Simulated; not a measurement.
# Bi_O (−1) in a 60-atom cell of RbIO3 (R3m), part 2 of 2

Aim: the structure, spin and electronic states of Bi_O in RbIO3 (R3m) with charge −1. The model is a cell of 60 host atoms with 1 O taken out and 1 Bi put in.

Plane-wave PAW DFT, PBEsol; relaxation and single points of a defect supercell at fixed charge in a uniform background.

So far: Starting point; Geometry, PBEsol.

## 2. Geometry, PBEsol (continued)

Level of this step: plane-wave PAW DFT, PBEsol; relaxation of all atoms of a defect supercell at fixed charge in a uniform background.

Step by step:

| step | energy less that of the first step (eV) | largest force component (eV/Å) |
| --- | --- | --- |
| 1 | 0.0000 | 41.6248 |
| 2 | -9.3618 | 8.4678 |
| 3 | -12.3735 | 3.8272 |
| 4 | -13.6371 | 0.9625 |
| 5 | -14.1954 | 0.5552 |
| 6 | -14.4201 | 0.9360 |
| 7 | -14.5035 | 0.2638 |
| 8 | -14.5272 | 0.1236 |
| 9 | -14.5249 | 0.1158 |
| 10 | -14.5423 | 0.0545 |
| 11 | -14.5402 | 0.1487 |
| 12 | -14.5462 | 0.0272 |
| 13 | -14.5469 | 0.0291 |
| 14 | -14.5474 | 0.0131 |

Relaxation steps 9, 11 were tried and not accepted.

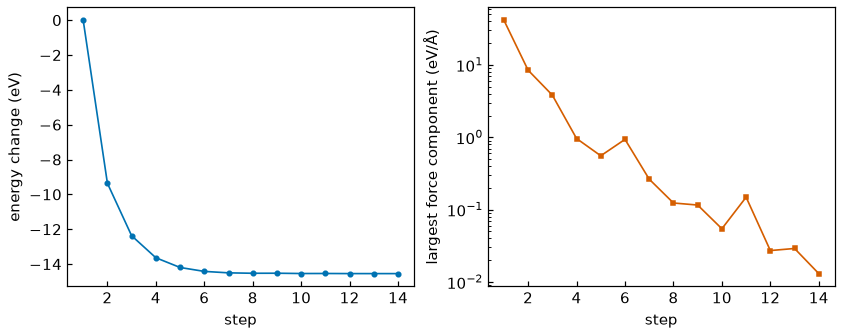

Energy and largest force along the relaxation.

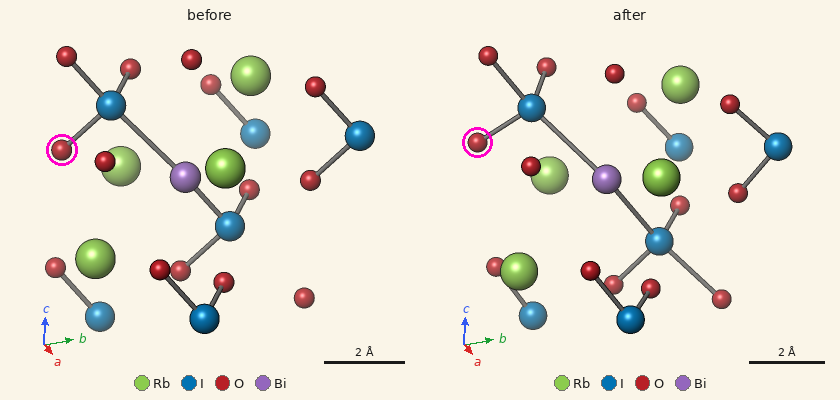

Before and after: the atoms that start within 5 Å of the centre. O58, which moves most, is ringed if it is among them. Bonds to atoms that aren't drawn are left out.

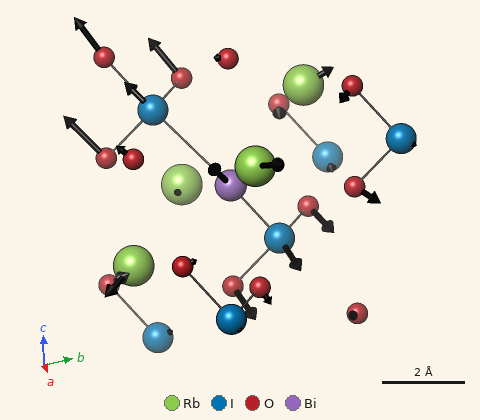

Displacements in the relaxation from the typed sites near the centre, exaggerated, the mean shift taken out; the longest in the cell stands for 0.64 Å. Bonds to atoms that aren't drawn are left out.

The atoms that moved most (Å, from the sites as typed, ahead of the random displacement, the mean shift of all atoms taken out):

| atom | dx | dy | dz | length |
| --- | --- | --- | --- | --- |
| O58 | 0.044 | 0.381 | -0.513 | 0.640 |
| Rb5 | 0.039 | 0.283 | 0.538 | 0.609 |
| O29 | 0.001 | -0.550 | 0.014 | 0.550 |
| O43 | 0.086 | 0.333 | -0.419 | 0.542 |
| Bi23 | -0.106 | 0.497 | 0.124 | 0.523 |
| O52 | 0.083 | 0.381 | -0.323 | 0.506 |
| O14 | 0.055 | -0.461 | 0.055 | 0.467 |
| I11 | -0.017 | -0.445 | 0.039 | 0.447 |

The largest force component ends at 0.0131 eV/Å, within the tolerance of 0.02 eV/Å. The energy fell by 14.55 eV, counted from the randomly displaced start.

Neighbours of Bi23 at the end:

| atom | distance (Å) |
| --- | --- |
| I11 | 2.675 |
| I40 | 2.770 |
| O46 | 3.154 |
| O59 | 3.174 |
| Rb5 | 3.241 |
| O17 | 3.307 |
| Rb4 | 3.438 |
| Rb32 | 3.503 |
| O30 | 3.534 |

## 3. Levels and charges at this geometry

Defect states can disperse in a cell of this size, so the energy is taken again at a 2×2×2 shifted mesh, on the relaxed structure. This run also reports how far each state near the gap is spread.

The sampling is now a 2×2×2 shifted mesh.

qm1.point/input.yaml reads:

```yaml
crystal:
  checkpoint: "../qm1.relax.run"
  host: checkpoint
total_charge: -1
basis:
  ecutwfc: 420
  xc_grid: 2
hamiltonian:
  xc: pbesol
kpoints:
  mp_grid: { grid: [2, 2, 2], shift: [0.5, 0.5, 0.5] }
scf:
  occupations: { method: fermi_dirac, width: 0.01 }
  max_iter: 100
output:
  forces: true
  eigenvalues: true
  charged_corrections:
    epsilon: [4.11, 4.11, 3.51]
    static_epsilon: [9.15, 9.15, 7.48]
    defect_position: [0.51961, 0.371922, 0.387882]
  eigenstates: { localisation: true }
  populations: true
  band_densities: [{ bands: [v1, v1] }, { bands: [c1, c1] }]
  write_density: true
  write_potential: true
  volumetric_format: npy
  elf: true
checkpoint:
  read: "../qm1.relax.run"
  write: "../qm1.point.run"
  compress: false
  write_wavefunctions: false
  write_every: 100000
```

The run is started by

```bash
$ dft run input.yaml --threads 4 --pin off --max-ram 7536MiB --backend cpu --events-out ev --progress --plain --runs-dir out
```

Numbers of over 12 decimals in the logs are rounded to 6 here.

What it wrote:

```text
[...]
crystal.checkpoint: the structure is that of <dir>, a `relax` run, at its step 14: its result, under pbesol at a charge of -1 e; 60 atoms read, 0 with a starting moment; crystal.structure_sha256 for this input is
[...]
Crystal: 60 atoms, lattice volume = 1080.247 Å³
Basis set: ecut = 420 eV, 21113 PW (Γ), exchange–correlation on 144×144×180 points (8 copies of the dense FFT grid, shifted against one another)
Bands: 329, of which v1, the nominal top of the filled ones, is band 269 counted from 1 (268 counted from 0)
Symmetry: 1 space group operations
[...]
k-points: 4 of 8 (time reversal used)
[...]
Stability of the state it starts from, as read at its close in the unpolarized treatment: not read negative (Ritz values of 1 − χ₀K, real part plus size of imaginary part, from 1.1 to 1.3, by its mixing steps under no symmetry)
[...]
iter 1 solved again at ethr=1.05e-5 eV; its pass at ethr=3.10e-3 eV (dr2=5.65e-2 eV) is discarded
[...]
SCF iter   9: F=-159619.430055 eV  HF=-159619.430055 eV  |F-HF|=1.62e-8  |Δ(HF+E_count)|=   6.86e-8  Δρ=1.86e-6  dr2=4.00e-8  ethr=1.86e-11  ⟨swp⟩=17.5  Hψ=10709  notcnv=0
SCF 1 converged in 9 iterations: F = -159619.430055 eV  dr2 = 4.00e-8
[...]
SCF converged after 9 iterations
Free energy (F): -159619.430055 eV
[...]
Internal energy: -159619.430055 eV  (E = F + TS)
E sigma→0 (E₀):  -159619.430055 eV
Fermi energy:    8.139997 eV
[...]
--- Forces (eV/Å), atoms counted from 1 ---
  atom   1  Rb    -0.00203498     0.00182495     0.00317332
  atom   2  Rb    -0.00546322     0.00039070     0.00338371
  [... 1 atom left out ...]
  atom   4  Rb    -0.00265269    -0.00663828    -0.00082431
  [... 6 atoms left out ...]
  atom  11  I      0.04438677     0.24346998    -0.23419830
  [... 2 atoms left out ...]
  atom  14  O     -0.01443815    -0.02191648     0.03881161
  [... 2 atoms left out ...]
  atom  17  O     -0.01103786    -0.01473480     0.02044783
  [... 5 atoms left out ...]
  atom  23  Bi    -0.03470464     0.07366226     0.14146483
  [... 5 atoms left out ...]
  atom  29  O      0.02538285    -0.00003811     0.06262452
  atom  30  O     -0.01020092    -0.00321242    -0.00094343
  [... 1 atom left out ...]
  atom  32  Rb     0.00571489     0.01281521     0.00797178
  [... 7 atoms left out ...]
  atom  40  I     -0.00095851     0.15021733    -0.16922832
  [... 20 atoms left out ...]
  max |Σ_I F_I| component: 5.73e-5 eV/Å
[...]
F Makov-Payne    = n/a  (the rows are of the electrons' constant alone; dft place-levels tells what screens the charge)
[...]
--- Band table (eV) ---
[...]
[... further k-points left out ...]
--- Löwdin populations: 60 sites ---
  site symbol       q [e]
     0     Rb      8.2212
     1     Rb      8.2299
  [... 1 atom left out ...]
     3     Rb      8.2389
  [... 6 atoms left out ...]
    10      I     15.2153
  [... 2 atoms left out ...]
    13      O      6.9135
  [... 2 atoms left out ...]
    16      O      6.8860
  [... 5 atoms left out ...]
    22     Bi     15.4434
  [... 5 atoms left out ...]
    28      O      6.9108
    29      O      6.8931
  [... 1 atom left out ...]
    31     Rb      8.2378
  [... 7 atoms left out ...]
    39      I     14.9534
  [... 20 atoms left out ...]
  spilling = 0.009668 (of n_electrons = 538.000000)
--- Band densities, each state counted as filled ---
  window                                       electrons  max residual (eV)  cut levels
  bands: [v1, v1]                               2.000000             1.8e-9           0
  bands: [c1, c1]                               2.000000             7.2e-5           0
```

Elapsed: 2.5 min, on 4 threads of Arm Neoverse V1, shared host; peak memory 5.7 GiB; 9.8 min of CPU time.

Under PBEsol at a 2×2×2 shifted mesh the largest force component on this structure is 0.60 eV/Å, so it isn't at rest in these settings.

States next to the filling edge at the first k-point, on the run's own zero (eigenstates.tsv). The participation number counts the atoms that a state is spread over, of 60; bands count from 0.

| spin | band | energy (eV) | occupation | participation | largest share on | share |
| --- | --- | --- | --- | --- | --- | --- |
| both | 263 | 5.594 | 2.00 | 33.8 | O18 | 0.06 |
| both | 264 | 5.665 | 2.00 | 21.5 | O24 | 0.12 |
| both | 265 | 5.915 | 2.00 | 17.2 | O24 | 0.14 |
| both | 266 | 6.565 | 2.00 | 10.7 | I11 | 0.19 |
| both | 267 | 7.271 | 2.00 | 5.0 | Bi23 | 0.42 |
| both | 268 | 7.574 | 2.00 | 3.9 | Bi23 | 0.49 |
| both | 269 | 8.780 | 0.00 | 33.0 | I11 | 0.08 |
| both | 270 | 9.006 | 0.00 | 38.3 | I40 | 0.06 |
| both | 271 | 9.255 | 0.00 | 35.5 | I38 | 0.06 |
| both | 272 | 9.430 | 0.00 | 31.2 | I11 | 0.08 |
| both | 273 | 9.718 | 0.00 | 38.8 | I9 | 0.06 |

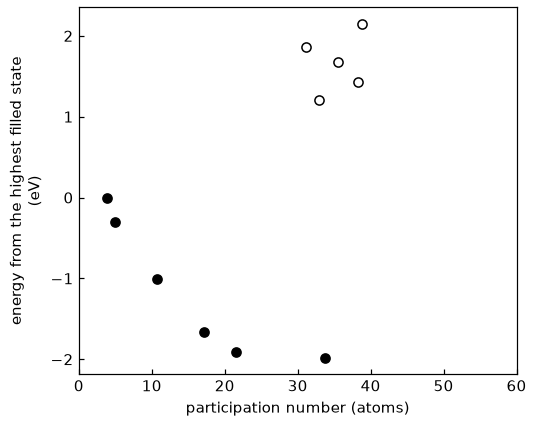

States next to the filling edge at the first k-point: energy against spread. Filled marks are occupied, open marks empty.

Under PBEsol at the first k-point of a 2×2×2 shifted mesh, the highest filled state is spread over 4 of 60 atoms, and the lowest empty one, 1.21 eV above it, is spread over 33 of 60 atoms.

Löwdin populations of the atoms near the centre, and their excess over far atoms of the same element, which can also hold differences between inequivalent host sites (the log counts sites from 0):

| atom | distance from the centre (Å) | electrons | excess |
| --- | --- | --- | --- |
| Bi23 | 0.52 | 15.443 | - |
| I11 | 2.25 | 15.215 | 0.581 |
| I40 | 3.01 | 14.953 | 0.319 |
| O14 | 3.23 | 6.913 | -0.001 |
| O29 | 3.29 | 6.911 | -0.004 |
| O17 | 3.32 | 6.886 | -0.029 |
| Rb32 | 3.38 | 8.238 | 0.009 |
| O30 | 3.42 | 6.893 | -0.022 |

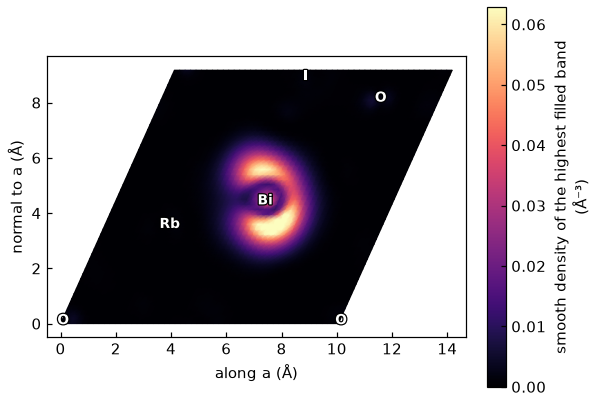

Smooth density of the highest filled band in the ab plane at fractional z = 0.388, through the centre, with atoms of Rb and I and O and Bi within 0.45 Å of it.

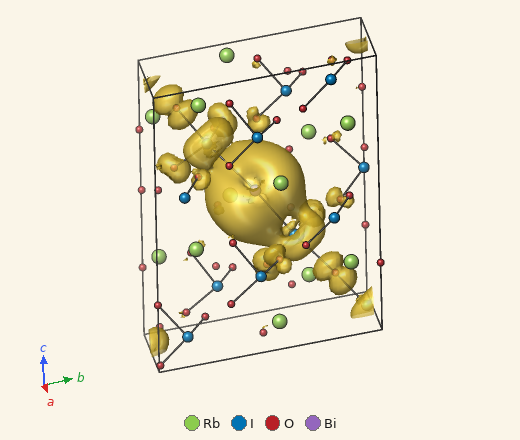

Surface of smooth density of the highest filled band = 0.011 Å⁻³, which holds about 70 % of the integral of its size.

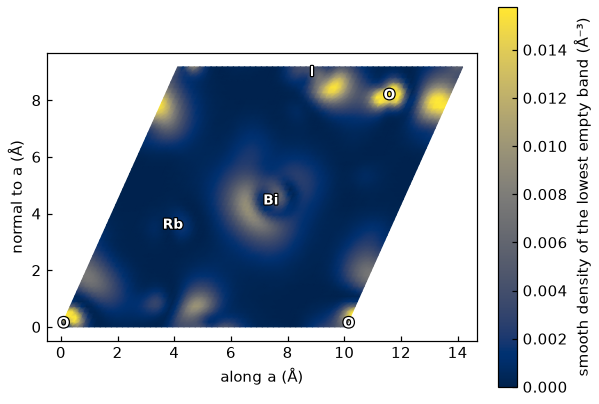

Smooth density of the lowest empty band in the ab plane at fractional z = 0.388, through the centre, with atoms of Rb and I and O and Bi within 0.45 Å of it.

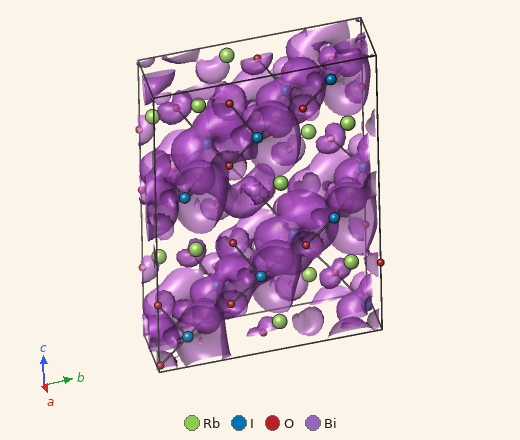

Surface of smooth density of the lowest empty band = 0.0037 Å⁻³, which holds about 70 % of the integral of its size.

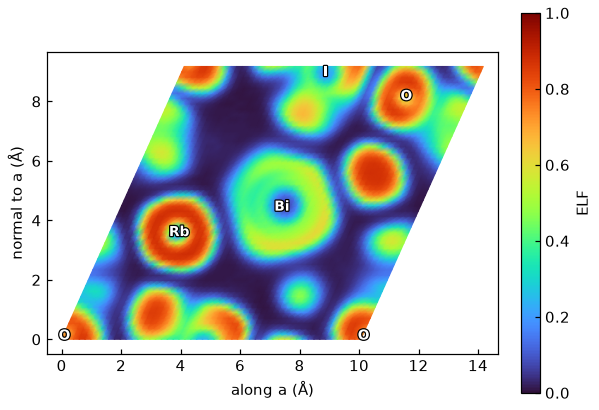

ELF in the ab plane at fractional z = 0.388, through the centre, with atoms of Rb and I and O and Bi within 0.45 Å of it. It is the smooth field of the valence electrons, not physical close to the nuclei.

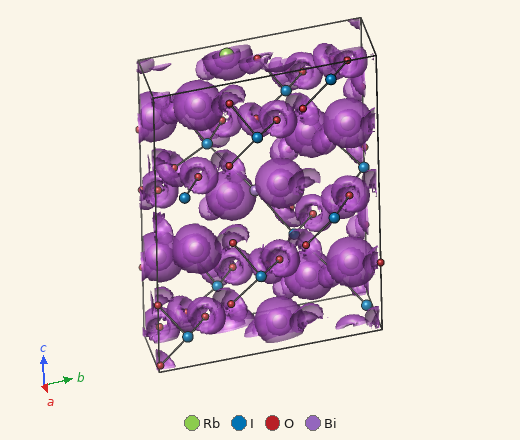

Surface of ELF = 0.8.

From the caveats of place-levels on the PBEsol run of this state at a 2×2×2 shifted mesh, each cut to its opening words:

- charge −1: it parts from the run at its places by a charge that spreads by about 2.1 Å along one vector (1.6 Å or more is wide), by its potential at epsilon [4.11, 4.11, [...]
- charge −1: the host's ions (past the first shell or, of a walk that freed a part, those that it held) aren't shown at rest: they stand up to 0.641 Å off their sites, 7.71 [...]
- charge −1: its sublattices stand up to 0.0167 Å off the host's, which by the two runs' forces adds about +0.01 eV to its energy against the host's, and moves the band [...]
- charge −1: its displacements don't fall off away from the defect: farther atoms stand 0.085 Å off the host's places

## 4. What came out

- charge: −1
- total moment: none, the run has no spin polarisation
- energy gained in the first finished relaxation of this state as set up: 14.55 eV, from the randomly displaced start
- largest displacement from the ideal sites: 0.64 Å
- neighbours of Bi23: I 2.68, I 2.77, O 3.15, O 3.17, Rb 3.24, O 3.31 Å
- move of Bi23 off its site: 0.52 Å
- highest filled state at the first k-point: spread over 4 of 60 atoms
- lowest empty state at the first k-point: 1.21 eV above it, spread over 33 of 60 atoms

What this shows: At charge −1 the cell relaxes by 14.55 eV from its start (a figure that depends in part on that start) in its first finished relaxation; after the last one (PBEsol) atoms stand up to 0.64 Å from the ideal sites; at the first k-point the highest filled state is spread over 4 of 60 atoms and the lowest empty one lies 1.21 eV above it. place-levels (PBEsol) holds charge −1 at 0 μB, and puts (0/−1) at 1.86 eV above the valence top, with a gap of 2.45 eV. The energy fell by 14.547 eV from the randomly displaced start; against the sites as typed, O58 ends farthest off, by 0.64 Å, once the mean shift is taken out. Against a neutral run at the same places, place-levels reads the difference in charge as wide (2.14 Å where it is widest against the cell, wide from 1.55 Å); the carrier so read can be that of either run. Limits: PBEsol makes the gap too small and tends to spread out bound carriers; spin–orbit coupling, which can matter with heavy atoms, is left out; force components of up to 0.60 eV/Å remain in a run at the final settings.

[Logs are printed without paths, hosts, clocks, repeated set-up lines and the standing remarks that a program may print on its own settings, such as how far it seeks lower states.]

[Hosts, paths, dates, database ids (printed as entryN), source tags and the programs' standing remarks are cut or masked in the printed files.]

[A defect's name tells the site on which it was built; relaxed atoms can leave that site.]

[For some hosts the program warned that the k-mesh of the response run may be too coarse for force constants and the static dielectric constant; such warnings are not shown here.]
